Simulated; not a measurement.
**TlF: density, localisation and related maps**

Input

```
crystal:
  lattice:
    - [-2.20105, 2.20105, 3.24695]
    - [2.20105, -2.20105, 3.24695]
    - [2.20105, 2.20105, -3.24695]
  atoms:
    - { symbol: Tl, position: [0.0, 0.0, 0.0] }
    - { symbol: F, position: [0.5, 0.5, 0.0] }
basis:
  ecutwfc: 520.0
kpoints:
  mp_grid: { grid: [8, 8, 8] }
hamiltonian:
  xc: pbe
  dispersion: d3bj
scf:
  occupations: { method: gaussian, width: 0.05 }
output:
  forces: true
  stress: true
  eigenvalues: true
  write_density: true
  write_potential: true
  elf: true
  volumetric_format: npy
```

Command:

```sh
dft run input.yaml --threads 1 --pin off --max-ram 2048MiB --backend cpu --events-out ev --progress --plain --runs-dir out
```

Below, planes, directions and counts refer to the conventional cell (a = 4.40 Å, b = 4.40 Å, c = 6.49 Å, α = 90.00°, β = 90.00°, γ = 90.00°).

Space group I4/mmm; computed pressure about −5 GPa in this cell.

Computed with DFT PBE+D3(BJ), scalar-relativistic, plane waves, PAW.

In a PAW calculation such maps are meaningful between the atoms, not at the nuclei.

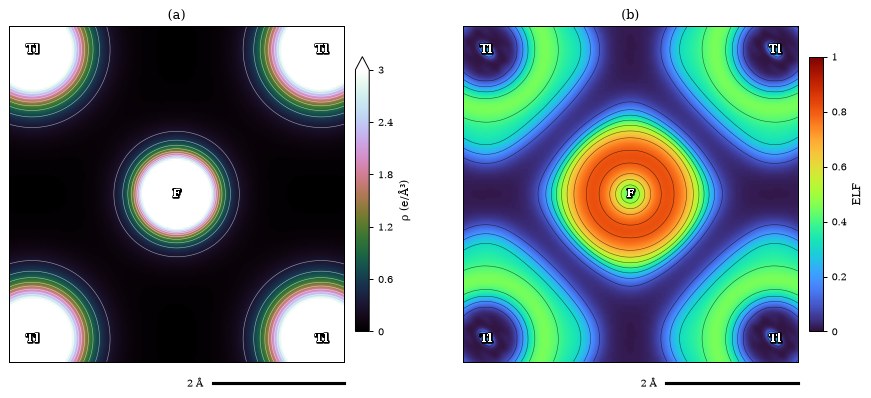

Figure 1. (a) valence electron density; (b) electron localisation function on the (001) plane of the conventional cell.

Question: What does the map show?

Answer: The section cuts through Tl and F sites. Tl–F (3.11 Å): the density is about 0.09 e/Å³ at the midpoint; the ELF is about 0.05 at the midpoint: no localised pair shows between them. Between the atoms the lowest density in this plane is 0.02 e/Å³.

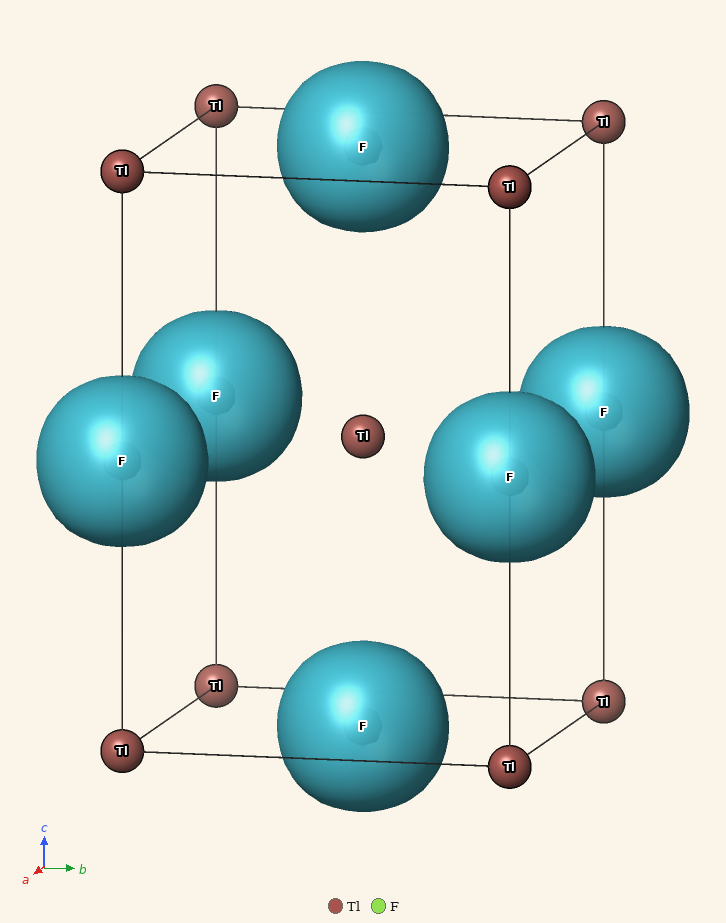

Figure 2. Isosurface of the electron localisation function at 0.6 (cyan), seen slightly off an axis. Core shells and regions of very low density are left out.

Question: Where are the electrons localised?

Answer: The surface consists of two regions wrapped around F (the valence shell of each), counted in one cell of 4 atoms. Regions shared between cells count once. Profiles from the grid: Tl–F (3.25 Å): the ELF is about 0.05 at the midpoint: no shared electron pair shows on this line.

Question: Metal or insulator at this level of theory?

Answer: It is gapped, with a Kohn–Sham gap of 2.8 eV on the k-point mesh (the band edges may lie off the mesh, which would make the gap smaller).

The PBE+D3(BJ) single point behind this (2 atoms in its input) took 4.3 s (wall time) on one thread of Arm Neoverse V2, with a peak memory of 0.36 GiB. The host was shared with other jobs. The program was a development build.
